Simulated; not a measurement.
# HF: geometry relaxation

The run: geometry relaxation of HF. Method and program: RKS PBE0-D4/def2-TZVP.

Figures and captions count atoms from 1; the log counts them from 0 in places.

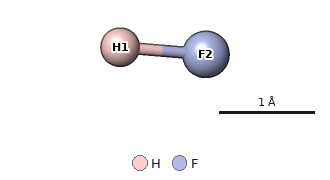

Fig. 1: The structure as given in the input (ball-and-stick view, seen at a tilt; atoms are numbered from 1 in the order of the input).

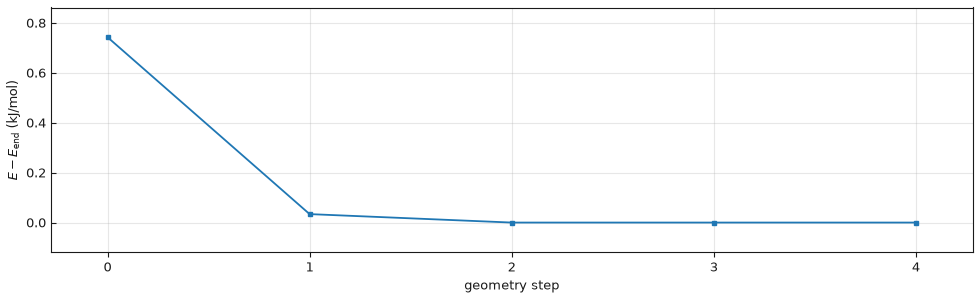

Fig. 2: Progress of the relaxation, step by step (the first geometry is step 0 here and step 1 in the log). Over 4 geometry steps the energy falls by 0.74 kJ/mol. The largest force component goes from 0.91 to under 0.0001 eV/Å. The largest moves after the best rigid fit, 0.008 Å, are those of H1 and F2. Largest moves by element: F 0.008 Å, H 0.008 Å. Among the contacts that change: H1–F2 0.936 → 0.920 Å. (Atoms are counted from 1 in the order of the input.)

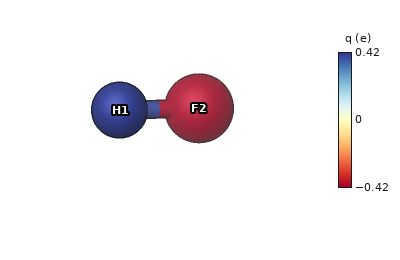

Fig. 3: Mulliken charges, as the colour of each atom (ball-and-stick view, seen at a tilt; atoms are numbered from 1 in the order of the input). By element: H +0.40 and F −0.40 e.

The input and output of the run follow.

### Input
```yaml
crystal:
  periodic: [false, false, false]
  atoms:
    - {symbol: H, position_ang: [0.353155, -1.595886, 1.275232]}
    - {symbol: F, position_ang: [-0.558924, -1.388182, 1.235006]}
basis:
  gaussian: {orbitals: def2-TZVP}
hamiltonian: {xc: pbe0, dispersion: d4}
relax: {f_tol: 0.005, max_steps: 200}
```

Launched with:
```bash
dft run in.yaml --threads 8 --pin off --events-out ev --progress --plain --max-ram 19148MiB
```

### Log
```
Functional definition: PBE0
  name "PBE0"
  cite "Adamo & Barone, J. Chem. Phys. 110, 6158 (1999) doi:10.1063/1.478522"
  cite "Perdew, Burke & Ernzerhof, Phys. Rev. Lett. 77, 3865 (1996) doi:10.1103/PhysRevLett.77.3865"
  parent pbe
  parameter a = 0.25
  parameter kappa = 0.804
  parameter beta = 0.06672455060314922
  exchange = (1 - a)*pbe_x(kappa = kappa, mu = beta*pi^2/3) + a*exact_x
  correlation = pbe_c(beta = beta)
200 factors; their error is unknown
mean field evaluation 1: about -2730.4126 eV, gradient 3.1e1 eV
mean field evaluation 2: about -2729.0945 eV, gradient 4.6e1 eV
mean field evaluation 4: about -2731.7813 eV, gradient 1.3e-1 eV
mean field evaluation 8: about -2731.7940 eV, gradient 1.1e-2 eV
mean field -2731.79399436 eV, -100.3915776163 hartree, gradient 6.8e-6 eV, S^2 0.000000; 0 other end points of the search recorded, 0 dependent functions left out
the calculation of the forces begins
reference -2731.79400303 eV, -100.3915779350 hartree; 5, 5 occupied and 32, 32 virtual orbitals, 200 factors
relax step   1: F+E_penalty+E_count = -2731.79551297 eV  Δ(F+E_penalty+E_count) = +0.000e0 eV  max|allowed force component| = 9.059e-1 eV/Å  Δτ_max = 0.0000 Å  (21 SCF iters, accepted)
these checks for a lower state are left out or cut short: starts, cluster_reference, orbital_swaps, neighbouring_geometries, increment
200 factors; their error is unknown
mean field evaluation 16: about -2731.7887 eV, gradient 1.8e-3 eV
mean field -2731.80134721 eV, -100.3918478286 hartree, gradient 2.4e-5 eV, S^2 0.000000; 0 other end points of the search recorded, 0 dependent functions left out
the calculation of the forces begins
reference -2731.80135570 eV, -100.3918481405 hartree; 5, 5 occupied and 32, 32 virtual orbitals, 200 factors
relax step   2: F+E_penalty+E_count = -2731.80286163 eV  Δ(F+E_penalty+E_count) = -7.349e-3 eV  max|allowed force component| = 1.996e-1 eV/Å  Δτ_max = 0.0064 Å  (25 SCF iters, accepted)
these checks for a lower state are left out or cut short: starts, cluster_reference, orbital_swaps, neighbouring_geometries, increment
200 factors; their error is unknown
mean field -2731.80169937 eV, -100.3918607700 hartree, gradient 2.5e-5 eV, S^2 0.000000; 0 other end points of the search recorded, 0 dependent functions left out
the calculation of the forces begins
reference -2731.80170780 eV, -100.3918610800 hartree; 5, 5 occupied and 32, 32 virtual orbitals, 200 factors
relax step   3: F+E_penalty+E_count = -2731.80321261 eV  Δ(F+E_penalty+E_count) = -3.510e-4 eV  max|allowed force component| = 8.648e-3 eV/Å  Δτ_max = 0.0018 Å  (25 SCF iters, accepted)
these checks for a lower state are left out or cut short: starts, cluster_reference, orbital_swaps, neighbouring_geometries, increment
200 factors; their error is unknown
mean field evaluation 32: about -2731.7890 eV, gradient 2.0e-5 eV
mean field -2731.80169960 eV, -100.3918607787 hartree, gradient 2.5e-5 eV, S^2 0.000000; 0 other end points of the search recorded, 0 dependent functions left out
the calculation of the forces begins
reference -2731.80170804 eV, -100.3918610888 hartree; 5, 5 occupied and 32, 32 virtual orbitals, 200 factors
relax step   4: F+E_penalty+E_count = -2731.80321293 eV  Δ(F+E_penalty+E_count) = -3.185e-7 eV  max|allowed force component| = 6.167e-3 eV/Å  Δτ_max = 0.0001 Å  (25 SCF iters, accepted)
these checks for a lower state are left out or cut short: starts, cluster_reference, orbital_swaps, neighbouring_geometries, increment
200 factors; their error is unknown
mean field -2731.80169997 eV, -100.3918607921 hartree, gradient 2.5e-5 eV, S^2 0.000000; 0 other end points of the search recorded, 0 dependent functions left out
the calculation of the forces begins
reference -2731.80170840 eV, -100.3918611022 hartree; 5, 5 occupied and 32, 32 virtual orbitals, 200 factors
relax step   5: F+E_penalty+E_count = -2731.80321326 eV  Δ(F+E_penalty+E_count) = -3.303e-7 eV  max|allowed force component| = 1.288e-6 eV/Å  Δτ_max = 0.0001 Å  (25 SCF iters, accepted)
200 factors; their error is unknown
mean field evaluation 64: about -2731.8017 eV, gradient 1.7e-4 eV
mean field -2731.80169997 eV, -100.3918607921 hartree, gradient 2.5e-5 eV, S^2 0.000000; 1 other end points of the search recorded, 0 dependent functions left out
the calculation of the forces begins
reference -2731.80170840 eV, -100.3918611022 hartree; 5, 5 occupied and 32, 32 virtual orbitals, 200 factors
Total energy: -2731.80322170 eV, -100.3919167147 hartree
Atom 0 at     0.345244    -1.594085     1.274883 Å, force    -0.000001     0.000000    -0.000000 eV/Å
Atom 1 at    -0.551013    -1.389983     1.235355 Å, force     0.000001    -0.000000     0.000000 eV/Å
Dipole moment:     0.390458    -0.088917     0.017221 e Å
```

### Trajectory as extended XYZ (Å, eV, eV/Å), 5 frames, from step=1 to step=5
```
2
Properties=species:S:1:pos:R:3:forces:R:3 step=1 energy=-2731.79551
H     0.3532   -1.5959    1.2752   -0.9059   0.2063  -0.0400
F    -0.5589   -1.3882    1.2350    0.9059  -0.2063   0.0400
2
Properties=species:S:1:pos:R:3:forces:R:3 step=2 energy=-2731.80286
H     0.3469   -1.5945    1.2750   -0.1996   0.0455  -0.0088
F    -0.5527   -1.3896    1.2353    0.1996  -0.0455   0.0088
2
Properties=species:S:1:pos:R:3:forces:R:3 step=3 energy=-2731.80321
H     0.3452   -1.5941    1.2749    0.0086  -0.0020   0.0004
F    -0.5509   -1.3900    1.2354   -0.0086   0.0020  -0.0004
2
Properties=species:S:1:pos:R:3:forces:R:3 step=4 energy=-2731.80321
H     0.3453   -1.5941    1.2749   -0.0062   0.0014  -0.0003
F    -0.5511   -1.3900    1.2354    0.0062  -0.0014   0.0003
2
Properties=species:S:1:pos:R:3:forces:R:3 step=5 energy=-2731.80321
H     0.3452   -1.5941    1.2749    0.0000   0.0000   0.0000
F    -0.5510   -1.3900    1.2354    0.0000   0.0000   0.0000
```

### Key numbers

| quantity | value |
| --- | --- |
| outcome | converged |
| total energy | −2731.8032 eV |
| mean-field energy | −2731.8017 eV |
| dispersion energy | −0.0015 eV |
| SCF solution under orbital rotations | stable |
| largest force (length of the vector) at the end | under 0.001 eV/Å |
| dipole moment | 1.93 D |
| hardware | 8 threads of Intel Xeon @ 2.50GHz, 180 GiB of memory available, shared host |
| wall time | 2.7 s (CPU time 5.2 s) |
| peak memory | 0.57 GiB |
